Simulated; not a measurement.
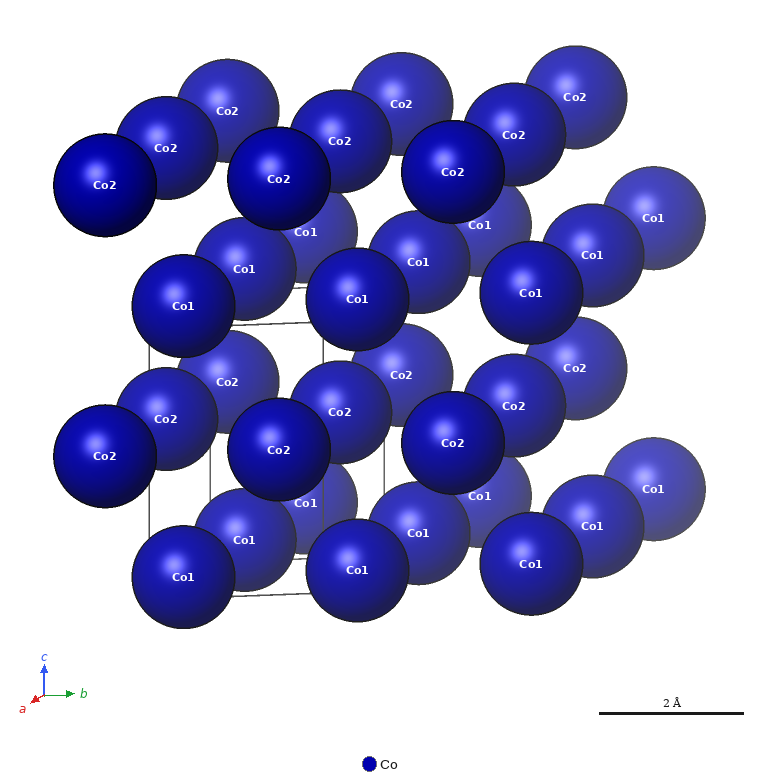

Figure 1. The input geometry (spheres-only view of the cell of the calculation, repeated 3 × 3 × 2, seen slightly off an axis; atoms are numbered from 1 in the order of the input).

Single-point calculation, with input and output: Co

The run: single-point calculation of Co (P6₃/mmc, 2 atoms in the cell). Method and program: DFT, PBEsol, plane waves, PAW, spin-polarised.

The structure derives from a Materials Project entry. Figures and captions count atoms from 1; the log counts them from 0 in places.

### Log
```
Engine: dft, aarch64-unknown-linux-gnu
Pseudopotentials: kind: paw
Pseudopotential: Co, paw, valence charge 17, recommended cutoff 420 eV (normal), Co.paw
Functional definition: PBEsol
  exchange = pbesol_x
  correlation = pbesol_c
Crystal: 2 atoms, lattice volume = 20.520 Å³
Basis set: ecut = 420 eV, 391 PW (Γ), exchange–correlation on 36×36×54 points (8 copies of the dense FFT grid, shifted against one another)
Bands: 22, of which v1, the nominal top of the filled ones, is band 17 counted from 1 (16 counted from 0)
Symmetry: 24 space group operations
Space group: P63/mmc (ITA 194), of the structure as read, at distance tolerance 2.7e-5 Å
Magnetic group: BNS 194.263 (UNI 1493), of the structure as read, at distance tolerance 2.7e-5 Å
k-points: 488 of 8064
Non-local potential: Co, projectors of the file, l = 0: 3, l = 1: 2, l = 2: 3, l = 3: 1
PAW form: soft (Blöchl's): semilocal exchange-correlation on the pseudo side does not see the compensation charge
PAW frozen core: Co, regenerated for the run's functional, and the local potential with it (the file was generated under x = pbe(κ = 0.804, μ = 0.2195149727645171), c = pbe(β = 0.06672455060314922))
PAW one-centre angular grid: Co, 590 points (default); XC on 64 Gauss nodes
Initial density: superposition of atomic densities (chi_scale 0.1, normalization cell)
Starting moments: Σ|m| = 0.4 μB on 2 of 2 sites
Initial wavefunctions: pseudopotential atomic-orbital guess
Functional: x = pbesol(κ = 0.804, μ = 0.12345679012345678), c = pbesol(β = 0.046)
SCF iter   1: F=—  HF=-10185.805985 eV  |F-HF|=—  |Δ(HF+E_count)|=         —  Δρ=2.36e-1 (↑7.39e-2 ↓2.36e-1)  dr2=3.47e0  dr2_m=4.35e0  M=2.161 μB ∫|m|=2.211 μB  β_m=0.30  ethr=3.10e-3  ⟨swp⟩=4.9  Hψ=80430  notcnv=0
Mixer restart at iter 1: flushing history
preconditioner: auto → none  [metal: Δε(μ)=0.002 eV  Ē_g=7.920 eV  σ=0.050 eV  W_gap=0.01  n_scr=8 (ndim 8)  ℏωp=34.8 eV  f_vac=0.000  D(μ)=4.68/eV (n_scr^D=96)  sad-step TF]
SCF iter   2: F=—  HF=-10184.881304 eV  |F-HF|=—  |Δ(HF+E_count)|=         —  Δρ=2.02e-1 (↑1.71e-1 ↓2.02e-1)  dr2=2.13e-1  dr2_m=6.52e0  M=3.048 μB ∫|m|=3.158 μB  β_m=0.30  ethr=3.10e-3  ⟨swp⟩=2.5  Hψ=44778  notcnv=0
Mixer restart at iter 2: flushing history
SCF iter   3: F=—  HF=-10185.107499 eV  |F-HF|=—  |Δ(HF+E_count)|=   2.26e-1  Δρ=1.53e-1 (↑1.53e-1 ↓1.34e-1)  dr2=3.34e-2  dr2_m=3.87e0  M=3.150 μB ∫|m|=3.302 μB  β_m=0.65  ethr=6.27e-4  ⟨swp⟩=2.1  Hψ=32668  notcnv=0  defer=1
SCF iter   4: F=—  HF=-10187.374482 eV  |F-HF|=—  |Δ(HF+E_count)|=    2.27e0  Δρ=1.24e-1 (↑1.24e-1 ↓7.89e-2)  dr2=4.16e0  dr2_m=1.06e-1  M=3.003 μB ∫|m|=3.265 μB  β_m=0.47  ethr=9.83e-5  ⟨swp⟩=3.7  Hψ=65148  notcnv=0
SCF iter   5: F=—  HF=-10185.982683 eV  |F-HF|=—  |Δ(HF+E_count)|=    1.39e0  Δρ=1.47e-2 (↑4.41e-3 ↓1.47e-2)  dr2=3.76e-2  dr2_m=9.92e-3  M=3.139 μB ∫|m|=3.404 μB  β_m=0.60  ethr=9.83e-5  ⟨swp⟩=3.5  Hψ=69315  notcnv=0  defer=317
SCF iter   6: F=—  HF=-10185.975507 eV  |F-HF|=—  |Δ(HF+E_count)|=   7.18e-3  Δρ=8.14e-3 (↑8.14e-3 ↓8.42e-4)  dr2=8.52e-3  dr2_m=3.11e-3  M=3.127 μB ∫|m|=3.391 μB  β_m=0.80  ethr=9.83e-5  ⟨swp⟩=1.8  Hψ=28944  notcnv=0  defer=249
SCF iter   7: F=—  HF=-10185.981151 eV  |F-HF|=—  |Δ(HF+E_count)|=   5.64e-3  Δρ=2.88e-4 (↑2.88e-4 ↓1.98e-4)  dr2=5.95e-6  dr2_m=8.76e-6  M=3.119 μB ∫|m|=3.392 μB  β_m=0.80  ethr=2.51e-5  ⟨swp⟩=2.0  Hψ=34334  notcnv=0  defer=249
SCF iter   8: F=—  HF=-10185.981188 eV  |F-HF|=—  |Δ(HF+E_count)|=   3.71e-5  Δρ=8.58e-5 (↑5.40e-5 ↓8.58e-5)  dr2=5.14e-7  dr2_m=3.45e-7  M=3.118 μB ∫|m|=3.392 μB  β_m=0.90  ethr=1.75e-8  ⟨swp⟩=2.4  Hψ=38453  notcnv=0  defer=249
SCF iter   9: F=—  HF=-10185.981189 eV  |F-HF|=—  |Δ(HF+E_count)|=   9.15e-7  Δρ=1.74e-5 (↑1.74e-5 ↓1.44e-5)  dr2=4.56e-8  dr2_m=4.00e-9  M=3.118 μB ∫|m|=3.392 μB  β_m=0.84  ethr=1.51e-9  ⟨swp⟩=2.0  Hψ=36982  notcnv=0  defer=249
SCF iter  10: F=-10185.981189 eV  HF=-10185.981189 eV  |F-HF|=7.28e-12  |Δ(HF+E_count)|=   6.81e-9  Δρ=4.07e-6 (↑4.07e-6 ↓3.07e-6)  dr2=1.26e-9  dr2_m=7.85e-10  M=3.118 μB ∫|m|=3.393 μB  ethr=1.34e-10  ⟨swp⟩=2.9  Hψ=67487  notcnv=0
SCF 1 converged in 10 iterations: F = -10185.981189 eV  dr2 = 1.26e-9
  greatest PAW one-centre occupation: 1.001 electrons in one spin orbital (limit 2), on the Co atom at site 1 (counted from 0), in its partial waves of l = 1
```

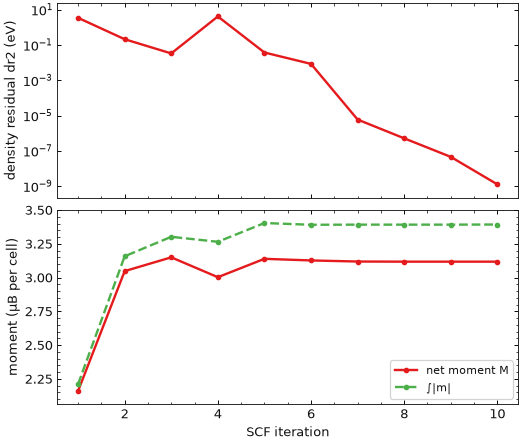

Figure 2. Convergence of the self-consistent field: density residual dr2 and magnetic moment against the SCF iteration. The residual comes down, with one marked jump up, by a factor of about 100, at step 4. The net moment goes from 2.2 to 3.1 μB per cell.

```
SCF converged after 10 iterations
Magnetization: 3.1178 μB (18.5589 up, 15.4411 down)
Absolute magnetization: 3.3939 μB (∫|ρ↑−ρ↓|, with the PAW one-centre terms)
Spin contamination: 0.0447 ħ² per cell (⟨S²⟩ above its minimum at these occupations)
Per-site moments (μB) at R_I (Å): [(1.6232613650683787, 0.9946019239829351), (1.6232613650683794, 0.9946019239829351)]
Free energy (F): -10185.981189 eV
Harris-Foulkes:  -10185.981189 eV  (|F-HF|=7.28e-12)
Internal energy: -10185.967626 eV  (E = F + TS)
E sigma→0 (E₀):  -10185.974408 eV
Entropy (-TS):   -0.013563 eV (-6.781 meV/atom)
Fermi energy:    19.774487 eV
--- Per-component energies (eV) ---
  E_band       = -449.632639
  E_kinetic    = 910.978320
  E_local      = -5505.575082  (includes V_loc(G=0)·N_el)
  E_nonlocal   = 911.069083
  E_hartree    = 2309.429596
  E_xc         = -316.733039
  E_vxc        = -410.671062  (∫ρ·V_xc dr)
  E_paw        = -2965.275474  (= ΣΔE_a)
  E_vpaw       = -974.293084  (= ΣTr[D̂ρ^β])
  E_aug_tail   = 0.000141  (compensation charges beyond the density's cutoff)
  E_ewald      = -5530.238010
  E_core_change = 0.376838  (= ΣΔE_core)
  E_smearing   = -0.013563  (= −TS)
  E_closure    = -0.000000  (closes the sum)
  Σ components = -10185.981189   (vs F -10185.981189, Δ=0.00e0)
--- Forces (eV/Å), atoms counted from 1 ---
  atom   1  Co     0.00000000     0.00000000     0.00000000
  atom   2  Co     0.00000000    -0.00000000     0.00000000
  max |Σ_I F_I| component: 1.39e-17 eV/Å
--- Stress (GPa, compression-positive) ---
        0.006392       0.000000       0.000000
        0.000000       0.006392       0.000000
        0.000000       0.000000       8.626816
  P = ⅓ Tr σ = 2.8799 GPa (28.799 kbar)
--- Band table (eV; the first three rows and the last of 976) ---
  k-point 0 ↑: bands = ["-75.9699", "-75.8878", "-39.5478", "-39.2082", "-39.2082", "-39.1408", "-39.1408", "-39.1131", "10.3881", "14.3451", "17.1177", "17.1177", "17.2469", "17.5006", "17.5006", "17.7826", "17.7826", "19.1131", "19.1131", "19.8433", "26.9818", "41.6265"]
  k-point 1 ↑: bands = ["-75.9689", "-75.8889", "-39.5424", "-39.2073", "-39.2073", "-39.1416", "-39.1416", "-39.1187", "10.4442", "14.3387", "17.0940", "17.0940", "17.2301", "17.4815", "17.4815", "17.8288", "17.8288", "19.1121", "19.1121", "19.6130", "27.3145", "41.6090"]
  k-point 2 ↑: bands = ["-75.9659", "-75.8919", "-39.5266", "-39.2048", "-39.2048", "-39.1441", "-39.1441", "-39.1351", "10.6112", "14.3115", "17.0416", "17.0416", "17.1814", "17.4279", "17.4279", "17.9471", "17.9471", "19.0400", "19.1061", "19.1061", "28.2009", "41.5541"]
  k-point 487 ↓: bands = ["-73.9058", "-73.9058", "-37.5476", "-37.5476", "-37.4390", "-37.4390", "-37.2604", "-37.2604", "16.9215", "16.9215", "17.0056", "17.0056", "17.8913", "17.8913", "19.5933", "19.5933", "20.9373", "20.9373", "26.2984", "26.2984", "28.1223", "28.1223"]
```

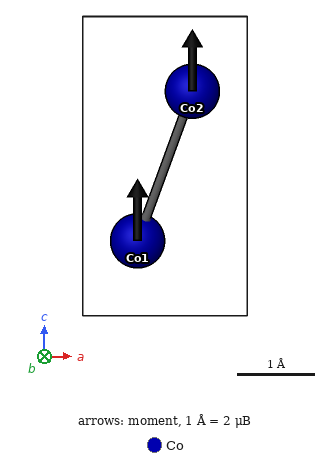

Figure 3. Magnetic moments of the sites as black arrows (ball-and-stick view of the cell of the calculation, along the b axis; atoms are numbered from 1 in the order of the input); small moments hardly show. The run is collinear, so the axis drawn is arbitrary. Site moments: Co1, Co2 (1.62 μB). They are counted near the atoms and needn't add up to the moment of the cell.

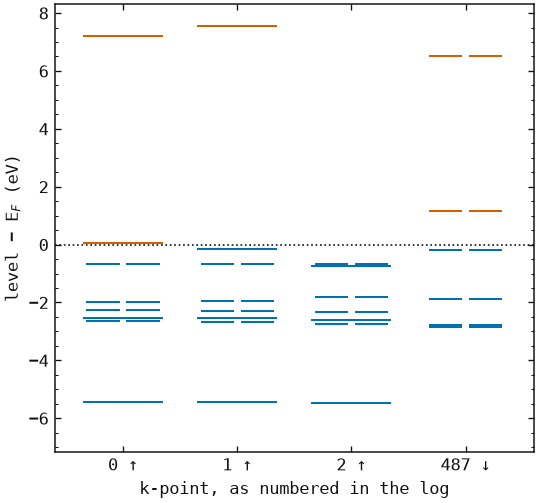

Figure 4. Kohn–Sham levels near the Fermi level (dotted) at the few k-points that the log prints; levels within 0.02 eV of each other stand side by side. The system is metallic on the full mesh.

The run was set up as follows.

### The input
```yaml
crystal:
  lattice:
    - [2.4679484201, 0.0, 0.0]
    - [-1.23397421, 2.137306027, 0.0]
    - [0.0, 0.0, 3.890201873]
  atoms:
    - { symbol: Co, position: [0.3333333219, 0.6666666781, 0.25], spin: 0.2 }
    - { symbol: Co, position: [0.6666666781, 0.3333333219, 0.75], spin: 0.2 }
basis:
  ecutwfc: 420
kpoints:
  mp_grid: { grid: [24, 24, 14] }
hamiltonian:
  xc: pbesol
scf:
  occupations: { method: fermi_dirac, width: 0.05 }
output:
  forces: true
  eigenvalues: true
  stress: true
magnetization:
  spin_polarized: true
```

Run as:
```bash
dft run input.yaml --threads 1 --pin off --max-ram 2560MiB --backend cpu --events-out ev --progress --plain --runs-dir out
```

### Key numbers

```tsv
quantity	value
outcome	converged
space group (tolerance 0.01 Å)	P6₃/mmc (194)
electrons treated	34
free energy	−10185.9812 eV
Fermi energy	19.774 eV
gap on the k-point mesh	none (metallic)
net moment of the cell	3.12 μB
integrated absolute moment	3.39 μB
pressure	2.88 GPa
largest force (length of the vector)	under 0.001 eV/Å
hardware	1 thread of Arm Neoverse V2, 112 GiB of memory available, shared host
wall time	33 s
peak memory	0.61 GiB
```

### Remarks

Settings chosen away from the usual ones: scf.occupations.method set to fermi_dirac (from gaussian); scf.occupations.width set to 0.05 (from 0.1).
